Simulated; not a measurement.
# Phonon branches of ZnCu

ZnCu in the cubic space group Pm3̄m, a = 2.908 Å. The plot shows phonons computed with PBEsol by density-functional perturbation theory on 4 × 4 × 4 wavevectors (a plane-wave cutoff of 420 eV and 16 × 16 × 16 k-points), at the computed lattice constants. The density of states beside it is slightly smoothed.

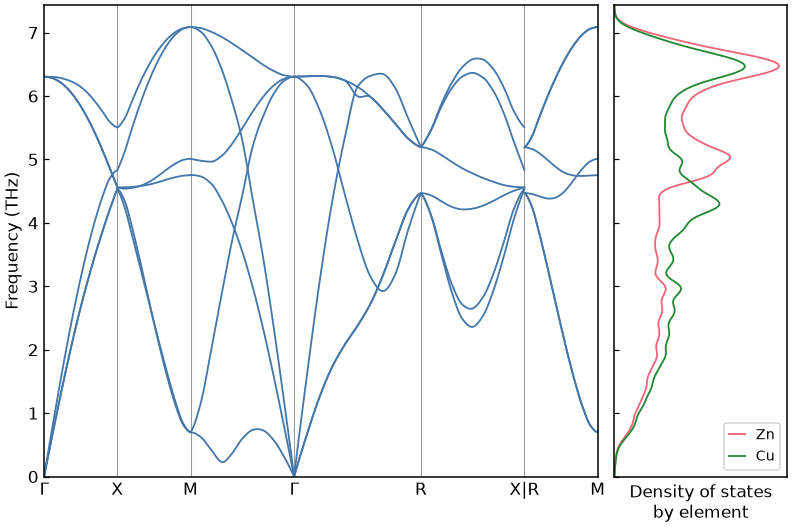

**What is the highest frequency on the path, in THz and in meV?** 7.09 THz, which is 29.3 meV.

**What do the slopes of the acoustic branches at Γ tell?** The slopes of the acoustic branches next to Γ give speeds of sound towards X of 3.4 km/s for the two transverse waves and 4.0 km/s for the longitudinal one.

**How many atoms does the primitive cell hold, judging by the number of branches?** Two: there are 6 branches, three for each atom.

Cost of the run (DFPT phonons, PBEsol, ZnCu, 2 atoms, k-mesh 16×16×16, cutoff 420 eV, q-mesh 4×4×4): 14 min of wall time on 4 threads of Arm Neoverse N1, shared host.
